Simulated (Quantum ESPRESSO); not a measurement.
**Collinear magnetic orders of YbZn with Quantum ESPRESSO**

Does YbZn prefer parallel or opposed moments, or none?

Calculated with Quantum ESPRESSO 7.5; PBE; plane waves with SSSP 1.3 efficiency PBE potentials, no spin-orbit coupling.

**1. Starting point**

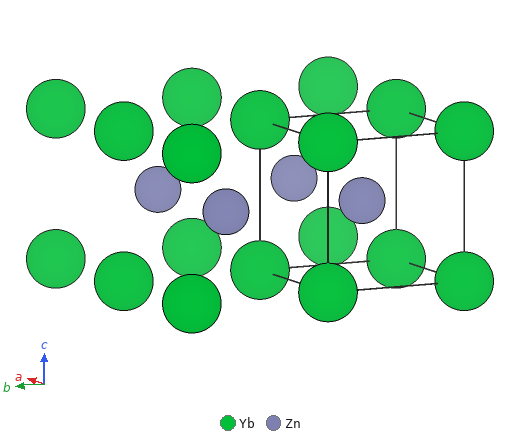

Start, viewed from a free direction; ytterbium green, zinc blue. 2×2×1 cells are drawn. Some periodic images of atoms are drawn too.

The cell comes from the Crystallography Open Database.

**2. Run 1, typed as ferro +**

The signs are those of the starting moments on the seeded atoms, the atoms that are given a moment.

pw.in

```
&CONTROL
  calculation = 'scf'
  prefix = 'pwscf'
  outdir = './tmp'
  pseudo_dir = './pseudo'
  disk_io = 'nowf'
/
&SYSTEM
  ibrav = 0
  celldm(1) = 8
  nat = 2
  ntyp = 2
  ecutwfc = 50
  ecutrho = 400
  nbnd = 30
  occupations = 'smearing'
  smearing = 'fd'
  degauss = 0.00734986
  nspin = 2
  starting_magnetization(1) = 0.0417
  starting_magnetization(2) = 0
/
&ELECTRONS
  conv_thr = 4d-09
  electron_maxstep = 150
  mixing_beta = 0.3
/
ATOMIC_SPECIES
Yb    173.0540 Yb.paw.z_24.atompaw.wentzcovitch.v1.2.upf
Zn     65.3800 Zn_pbe_v1.uspp.F.UPF
CELL_PARAMETERS alat
   0.8572270132834    0.0000000000000    0.0000000000000
   0.0000000000000    0.8572270132834    0.0000000000000
   0.0000000000000    0.0000000000000    0.8572270132834
ATOMIC_POSITIONS crystal
Yb      0.0000000000    0.0000000000    0.0000000000
Zn      0.5000000000    0.5000000000    0.5000000000
K_POINTS automatic
8 8 8 0 0 0
```

The run is started by

```sh
> OMP_NUM_THREADS=1 mpirun -n 2 pw.x -nk 2 -in pw.in > pw.out
```

Log:

```text
Program PWSCF v.7.5 starts

     file Yb.paw.z_24.atompaw.wentzcovitch.v1.2.upf: wavefunction(s)  6S 0P 5D 0D 4F 0F renormalized
     Message from routine setup:
     using ibrav=0 with symmetry is DISCOURAGED, use correct ibrav instead

     K-points division:     npool     =       2
     Subspace diagonalization in iterative solution of the eigenvalue problem:

     G-vector sticks info
     --------------------
     sticks:   dense  smooth     PW     G-vecs:    dense   smooth      PW
     Sum        1481     749    233                43507    15515    2601

     Using Slab Decomposition

     bravais-lattice index     =            0
     lattice parameter (alat)  =       8.0000  a.u.
     unit-cell volume          =     322.5206 (a.u.)^3
     number of atoms/cell      =            2
     number of atomic types    =            2
     number of electrons       =        44.00
     number of Kohn-Sham states=           30
     kinetic-energy cutoff     =      50.0000  Ry
     charge density cutoff     =     400.0000  Ry
     scf convergence threshold =      4.0E-09
     mixing beta               =       0.3000
     number of iterations used =            8  plain     mixing
     Exchange-correlation= SLA  PW   PBE  PBE
                           (   1   4   3   4   0   0   0)

     celldm(1)=   8.000000  celldm(2)=   0.000000  celldm(3)=   0.000000
     celldm(4)=   0.000000  celldm(5)=   0.000000  celldm(6)=   0.000000

     crystal axes: (cart. coord. in units of alat)
               a(1) = (   0.857227   0.000000   0.000000 )
               a(2) = (   0.000000   0.857227   0.000000 )
               a(3) = (   0.000000   0.000000   0.857227 )

     reciprocal axes: (cart. coord. in units 2 pi/alat)
               b(1) = (  1.166552  0.000000  0.000000 )
               b(2) = (  0.000000  1.166552  0.000000 )
               b(3) = (  0.000000  0.000000  1.166552 )

     PseudoPot. # 1 for Yb read from file:
     Yb.paw.z_24.atompaw.wentzcovitch.v1.2.upf
     Pseudo is Projector augmented-wave + core cor, Zval = 24.0
     Generated using ATOMPAW code
     Shape of augmentation charge: BESSEL
     Using radial grid of 1117 points,  8 beta functions with:
                l(1) =   0
                l(2) =   0
                l(3) =   1
                l(4) =   1
                l(5) =   2
                l(6) =   2
                l(7) =   3
                l(8) =   3
     Q(r) pseudized with 0 coefficients

     PseudoPot. # 2 for Zn read from file:
     Zn_pbe_v1.uspp.F.UPF
     Pseudo is Ultrasoft, Zval = 20.0
     Generated by new atomic code, or converted to UPF format
     Using radial grid of  943 points,  6 beta functions with:
                l(1) =   0
                l(2) =   0
                l(3) =   1
                l(4) =   1
                l(5) =   2
                l(6) =   2
     Q(r) pseudized with  8 coefficients,  rinner =    1.100   1.100   1.100
                                                       1.100   1.100

     atomic species   valence    mass     pseudopotential
     Yb               24.00   173.05400     Yb( 1.00)
     Zn               20.00    65.38000     Zn( 1.00)

     Starting magnetic structure
     atomic species   magnetization
     Yb              0.042
     Zn              0.000

     48 Sym. Ops., with inversion, found

   Cartesian axes

     site n.     atom                  positions (alat units)
         1        Yb     tau(   1) = (   0.0000000   0.0000000   0.0000000  )
         2        Zn     tau(   2) = (   0.4286135   0.4286135   0.4286135  )

     number of k points=    35  Fermi-Dirac smearing, width (Ry)=  0.0073
                       cart. coord. in units 2pi/alat
        k(    1) = (   0.0000000   0.0000000   0.0000000), wk =   0.0019531
        k(    2) = (   0.0000000   0.0000000   0.1458190), wk =   0.0117188
        k(    3) = (   0.0000000   0.0000000   0.2916380), wk =   0.0117188
        k(    4) = (   0.0000000   0.0000000   0.4374570), wk =   0.0117188
        k(    5) = (   0.0000000   0.0000000  -0.5832761), wk =   0.0058594
        [... 30 further k-points ...]

     Dense  grid:    43507 G-vectors     FFT dimensions: (  45,  45,  45)

     Smooth grid:    15515 G-vectors     FFT dimensions: (  32,  32,  32)

     Generating pointlists ...
     new r_m :   0.3062 (alat units)  2.4499 (a.u.) for type    1
     new r_m :   0.3062 (alat units)  2.4499 (a.u.) for type    2

     Initial potential from superposition of free atoms

     starting charge      43.9958, renormalised to      44.0000
     Starting wfcs are   45 randomized atomic wfcs
     Checking if some PAW data can be deallocated...

     Self-consistent Calculation

     iteration #  1     ecut=    50.00 Ry     beta= 0.30
     Davidson diagonalization with overlap
     ethr =  1.00E-02,  avg # of iterations =  4.1

     total energy              =   -1472.49518776 Ry
     estimated scf accuracy    <       0.46913118 Ry

     total magnetization       =     0.08 Bohr mag/cell
     absolute magnetization    =     0.09 Bohr mag/cell

     iteration #  2     ecut=    50.00 Ry     beta= 0.30
     Davidson diagonalization with overlap
     ethr =  1.07E-03,  avg # of iterations =  2.9

     total energy              =   -1471.98127191 Ry
     estimated scf accuracy    <       4.42792347 Ry

     total magnetization       =     2.21 Bohr mag/cell
     absolute magnetization    =     2.24 Bohr mag/cell

     iteration #  3     ecut=    50.00 Ry     beta= 0.30
     Davidson diagonalization with overlap
     ethr =  1.07E-03,  avg # of iterations =  2.1

     total energy              =   -1472.74712401 Ry
     estimated scf accuracy    <       0.23019796 Ry

     total magnetization       =     0.07 Bohr mag/cell
     absolute magnetization    =     0.07 Bohr mag/cell

     [... further iterations left out ...]

     iteration # 33     ecut=    50.00 Ry     beta= 0.30
     Davidson diagonalization with overlap
     ethr =  2.50E-10,  avg # of iterations =  2.0

     total energy              =   -1472.71141824 Ry
     estimated scf accuracy    <       0.00000045 Ry

     total magnetization       =    -0.00 Bohr mag/cell
     absolute magnetization    =     0.00 Bohr mag/cell

     iteration # 34     ecut=    50.00 Ry     beta= 0.30
     Davidson diagonalization with overlap
     ethr =  2.50E-10,  avg # of iterations =  1.4

     total energy              =   -1472.71141827 Ry
     estimated scf accuracy    <          8.9E-09 Ry

     total magnetization       =    -0.00 Bohr mag/cell
     absolute magnetization    =     0.00 Bohr mag/cell

     iteration # 35     ecut=    50.00 Ry     beta= 0.30
     Davidson diagonalization with overlap
     ethr =  2.03E-11,  avg # of iterations =  2.0

     total energy              =   -1472.71141826 Ry
     estimated scf accuracy    <       0.00000003 Ry

     total magnetization       =    -0.00 Bohr mag/cell
     absolute magnetization    =     0.00 Bohr mag/cell

     iteration # 36     ecut=    50.00 Ry     beta= 0.30
     Davidson diagonalization with overlap
     ethr =  2.03E-11,  avg # of iterations =  1.2

     Magnetic moment per site  (integrated on atomic sphere of radius R)
     atom   1 (R=0.306)  charge= 22.1151  magn=  0.0001
     atom   2 (R=0.306)  charge= 19.4228  magn=  0.0000

     End of self-consistent calculation

     [... lines left out ...]
     the Fermi energy is    12.5298 ev

!    total energy              =   -1472.71141827 Ry
     estimated scf accuracy    <          4.1E-10 Ry
     smearing contrib. (-TS)   =      -0.00854974 Ry
     internal energy E=F+TS    =   -1472.70286852 Ry

     The total energy is F=E-TS. E is the sum of the following terms:
     one-electron contribution =    -752.24991698 Ry
     hartree contribution      =     362.43318476 Ry
     xc contribution           =     -80.44078408 Ry
     ewald contribution        =    -516.06237560 Ry
     one-center paw contrib.   =    -486.38297663 Ry

     total magnetization       =     0.00 Bohr mag/cell
     absolute magnetization    =     0.00 Bohr mag/cell

     convergence has been achieved in  36 iterations

=------------------------------------------------------------------------------=
   JOB DONE.
=------------------------------------------------------------------------------=
```

The job ended after 2.5 min (2 MPI ranks of Arm Neoverse V1, shared host; peak memory 0.59 GiB; 5 min of CPU time).

Spin moment in the atom's sphere by atom:

```csv
atom,spin moment in the atom's sphere (μB)
Yb1,0.0001
Zn2,0.0000
```

This step gave:

- smearing term TS: 0.1163 eV
- magnetization: 0 μB
- absolute magnetization: 0 μB
- final state: non-magnetic

**3. Run 2 (antiferro q=(0,0,1/2) +−)**

This order needs a doubled cell of 4 atoms. The wavevector q is in fractions of the reciprocal vectors of the crystal's primitive cell, as the cells of these inputs are built from it; moments change sign between cells as cos(2π q·R).

pw.in

```
&CONTROL
  calculation = 'scf'
  prefix = 'pwscf'
  outdir = './tmp'
  pseudo_dir = './pseudo'
  disk_io = 'nowf'
/
&SYSTEM
  ibrav = 0
  celldm(1) = 8
  nat = 4
  ntyp = 3
  ecutwfc = 50
  ecutrho = 400
  nbnd = 55
  occupations = 'smearing'
  smearing = 'fd'
  degauss = 0.00734986
  nspin = 2
  starting_magnetization(1) = 0.0417
  starting_magnetization(2) = -0.0417
  starting_magnetization(3) = 0
/
&ELECTRONS
  conv_thr = 8d-09
  electron_maxstep = 150
  mixing_beta = 0.3
/
ATOMIC_SPECIES
Yb1   173.0540 Yb.paw.z_24.atompaw.wentzcovitch.v1.2.upf
Yb2   173.0540 Yb.paw.z_24.atompaw.wentzcovitch.v1.2.upf
Zn     65.3800 Zn_pbe_v1.uspp.F.UPF
CELL_PARAMETERS alat
   0.8572270132834    0.0000000000000    0.0000000000000
   0.0000000000000    0.8572270132834    0.0000000000000
   0.0000000000000    0.0000000000000    1.7144540265667
ATOMIC_POSITIONS crystal
Yb1     0.0000000000    0.0000000000    0.0000000000
Yb2     0.0000000000    0.0000000000    0.5000000000
Zn      0.5000000000    0.5000000000    0.2500000000
Zn      0.5000000000    0.5000000000    0.7500000000
K_POINTS automatic
8 8 4 0 0 0
```

Log:

```text
[banner, memory and clock lines left out]
Program PWSCF v.7.5 starts

     file Yb.paw.z_24.atompaw.wentzcovitch.v1.2.upf: wavefunction(s)  6S 0P 5D 0D 4F 0F renormalized
     file Yb.paw.z_24.atompaw.wentzcovitch.v1.2.upf: wavefunction(s)  6S 0P 5D 0D 4F 0F renormalized
     Message from routine setup:
     using ibrav=0 with symmetry is DISCOURAGED, use correct ibrav instead

     bravais-lattice index     =            0
     lattice parameter (alat)  =       8.0000  a.u.
     unit-cell volume          =     645.0413 (a.u.)^3
     number of atoms/cell      =            4
     number of atomic types    =            3
     number of electrons       =        88.00
     number of Kohn-Sham states=           55
     kinetic-energy cutoff     =      50.0000  Ry
     charge density cutoff     =     400.0000  Ry
     scf convergence threshold =      8.0E-09
     mixing beta               =       0.3000
     number of iterations used =            8  plain     mixing
     Exchange-correlation= SLA  PW   PBE  PBE
                           (   1   4   3   4   0   0   0)

     celldm(1)=   8.000000  celldm(2)=   0.000000  celldm(3)=   0.000000
     celldm(4)=   0.000000  celldm(5)=   0.000000  celldm(6)=   0.000000

     crystal axes: (cart. coord. in units of alat)
               a(1) = (   0.857227   0.000000   0.000000 )
               a(2) = (   0.000000   0.857227   0.000000 )
               a(3) = (   0.000000   0.000000   1.714454 )

     reciprocal axes: (cart. coord. in units 2 pi/alat)
               b(1) = (  1.166552  0.000000  0.000000 )
               b(2) = (  0.000000  1.166552  0.000000 )
               b(3) = (  0.000000  0.000000  0.583276 )

     PseudoPot. # 1 for Yb read from file:
     Yb.paw.z_24.atompaw.wentzcovitch.v1.2.upf
     Pseudo is Projector augmented-wave + core cor, Zval = 24.0

     PseudoPot. # 2 for Yb read from file:
     Yb.paw.z_24.atompaw.wentzcovitch.v1.2.upf
     Pseudo is Projector augmented-wave + core cor, Zval = 24.0

     PseudoPot. # 3 for Zn read from file:
     Zn_pbe_v1.uspp.F.UPF
     Pseudo is Ultrasoft, Zval = 20.0

     atomic species   valence    mass     pseudopotential
     Yb1              24.00   173.05400     Yb( 1.00)
     Yb2              24.00   173.05400     Yb( 1.00)
     Zn               20.00    65.38000     Zn( 1.00)

     Starting magnetic structure
     atomic species   magnetization
     Yb1             0.042
     Yb2            -0.042
     Zn              0.000

     16 Sym. Ops., with inversion, found

   Cartesian axes

     site n.     atom                  positions (alat units)
         1        Yb1    tau(   1) = (   0.0000000   0.0000000   0.0000000  )
         2        Yb2    tau(   2) = (   0.0000000   0.0000000   0.8572270  )
         3        Zn     tau(   3) = (   0.4286135   0.4286135   0.4286135  )
         4        Zn     tau(   4) = (   0.4286135   0.4286135   1.2858405  )

     number of k points=    45  Fermi-Dirac smearing, width (Ry)=  0.0073
                       cart. coord. in units 2pi/alat
        k(    1) = (   0.0000000   0.0000000   0.0000000), wk =   0.0039062
        k(    2) = (   0.0000000   0.0000000   0.1458190), wk =   0.0078125
        k(    3) = (   0.0000000   0.0000000  -0.2916380), wk =   0.0039062
        k(    4) = (   0.0000000   0.1458190   0.0000000), wk =   0.0156250
        k(    5) = (   0.0000000   0.1458190   0.1458190), wk =   0.0312500
        [... 40 further k-points ...]

     Dense  grid:    87095 G-vectors     FFT dimensions: (  45,  45,  90)

     Smooth grid:    31009 G-vectors     FFT dimensions: (  32,  32,  64)

     Generating pointlists ...
     new r_m :   0.3062 (alat units)  2.4499 (a.u.) for type    1
     new r_m :   0.3062 (alat units)  2.4499 (a.u.) for type    2
     new r_m :   0.3062 (alat units)  2.4499 (a.u.) for type    3

     Initial potential from superposition of free atoms

     starting charge      87.9917, renormalised to      88.0000
     Starting wfcs are   90 randomized atomic wfcs
     Checking if some PAW data can be deallocated...

     Self-consistent Calculation

     iteration #  1     ecut=    50.00 Ry     beta= 0.30
     Davidson diagonalization with overlap
     ethr =  1.00E-02,  avg # of iterations =  2.4

     total energy              =   -2944.99355886 Ry
     estimated scf accuracy    <       0.91508385 Ry

     total magnetization       =     0.00 Bohr mag/cell
     absolute magnetization    =     0.12 Bohr mag/cell

     iteration #  2     ecut=    50.00 Ry     beta= 0.30
     Davidson diagonalization with overlap
     ethr =  1.04E-03,  avg # of iterations =  3.0

     total energy              =   -2943.94769600 Ry
     estimated scf accuracy    <       9.10774429 Ry

     total magnetization       =     0.03 Bohr mag/cell
     absolute magnetization    =     4.72 Bohr mag/cell

     [... further iterations left out ...]

     iteration # 33     ecut=    50.00 Ry     beta= 0.30
     Davidson diagonalization with overlap
     ethr =  4.23E-11,  avg # of iterations =  1.0

     total energy              =   -2945.42283653 Ry
     estimated scf accuracy    <       0.00000001 Ry

     total magnetization       =    -0.00 Bohr mag/cell
     absolute magnetization    =     0.00 Bohr mag/cell

     iteration # 34     ecut=    50.00 Ry     beta= 0.30
     Davidson diagonalization with overlap
     ethr =  1.28E-11,  avg # of iterations =  1.1

     Magnetic moment per site  (integrated on atomic sphere of radius R)
     atom   1 (R=0.306)  charge= 22.1152  magn=  0.0000
     atom   2 (R=0.306)  charge= 22.1152  magn=  0.0000
     atom   3 (R=0.306)  charge= 19.4228  magn= -0.0000
     atom   4 (R=0.306)  charge= 19.4228  magn= -0.0000

     End of self-consistent calculation

     [... lines left out ...]
     the Fermi energy is    12.5298 ev

!    total energy              =   -2945.42283653 Ry
     estimated scf accuracy    <          1.4E-09 Ry
     smearing contrib. (-TS)   =      -0.01709761 Ry
     internal energy E=F+TS    =   -2945.40573892 Ry

     The total energy is F=E-TS. E is the sum of the following terms:
     one-electron contribution =   -1504.50170239 Ry
     hartree contribution      =     724.86779542 Ry
     xc contribution           =    -160.88171457 Ry
     ewald contribution        =   -1032.12475119 Ry
     one-center paw contrib.   =    -972.76536619 Ry

     total magnetization       =     0.00 Bohr mag/cell
     absolute magnetization    =     0.00 Bohr mag/cell

     convergence has been achieved in  34 iterations
```

The job ended after 9.4 min (2 MPI ranks; peak memory 1.3 GiB).

The spin moment in the atom's sphere vanishes on all atoms.

This step gave:

* smearing term TS: 0.2326 eV
* magnetization: 0 μB
* absolute magnetization: 0 μB
* final state: non-magnetic

**4. Run 3 (antiferro q=(0,1/2,1/2) +−)**

The cell is doubled to 4 atoms to hold this order.

pw.in: that of step 3 with these lines changed.

```diff
@@ -34,10 +34,10 @@
    0.8572270132834    0.0000000000000    0.0000000000000
-   0.0000000000000    0.8572270132834    0.0000000000000
-   0.0000000000000    0.0000000000000    1.7144540265667
+   0.0000000000000    1.7144540265667    0.0000000000000
+   0.0000000000000    0.8572270132834    0.8572270132834
 ATOMIC_POSITIONS crystal
 Yb1     0.0000000000    0.0000000000    0.0000000000
-Yb2     0.0000000000    0.0000000000    0.5000000000
-Zn      0.5000000000    0.5000000000    0.2500000000
-Zn      0.5000000000    0.5000000000    0.7500000000
+Yb2     0.0000000000    0.5000000000    0.0000000000
+Zn      0.5000000000    0.0000000000    0.5000000000
+Zn      0.5000000000    0.5000000000    0.5000000000
 K_POINTS automatic
-8 8 4 0 0 0
+8 4 8 0 0 0
```

Log:

```text
     [... lines left out ...]
Program PWSCF v.7.5 starts
     [... lines left out ...]
     number of atoms/cell      =            4
     [... lines left out ...]
     number of electrons       =        88.00
     number of Kohn-Sham states=           55
     kinetic-energy cutoff     =      50.0000  Ry
     charge density cutoff     =     400.0000  Ry
     scf convergence threshold =      8.0E-09
     [... lines left out ...]
     16 Sym. Ops., with inversion, found
     [... lines left out ...]
     number of k points=    45  Fermi-Dirac smearing, width (Ry)=  0.0073
     [... lines left out ...]
     iteration # 32     ecut=    50.00 Ry     beta= 0.30
     [... lines left out ...]
     Magnetic moment per site  (integrated on atomic sphere of radius R)
     atom   1 (R=0.306)  charge= 22.1153  magn= -0.0000
     atom   2 (R=0.306)  charge= 22.1153  magn= -0.0001
     atom   3 (R=0.306)  charge= 19.4229  magn=  0.0000
     atom   4 (R=0.306)  charge= 19.4229  magn=  0.0000
     [... lines left out ...]
     the Fermi energy is    12.5298 ev
!    total energy              =   -2945.42283668 Ry
     estimated scf accuracy    <          4.5E-10 Ry
     smearing contrib. (-TS)   =      -0.01709830 Ry
     [... lines left out ...]
     total magnetization       =    -0.00 Bohr mag/cell
     absolute magnetization    =     0.00 Bohr mag/cell
     convergence has been achieved in  32 iterations
```

It took 11 min on 2 MPI ranks; peak memory 1.3 GiB.

Spin moment in the atom's sphere by atom:

```csv
atom,spin moment in the atom's sphere (μB)
Yb1,0.0000
Yb2,-0.0001
Zn3,0.0000
Zn4,0.0000
```

Read from the output:

```yaml
smearing_term_ts: 0.2326 eV
magnetization: 0 μB
absolute_magnetization: 0 μB
final_state: non-magnetic
```

(Continued in part 2 of 2.)

[Logs and program files are shortened in this print: banners, set-up blocks, solver, clock and traceback lines can be left out without a mark of their own.]

[Logs are printed without paths, hosts, clocks, repeated set-up lines and the standing remarks that a program may print on its own settings, such as how far it seeks lower states.]

[Hosts, paths, dates, database ids (printed as entryN), source tags and the programs' standing remarks are cut or masked in the printed files.]

[Where a cell is said to come from a database of computed structures, the database is the Materials Project.]
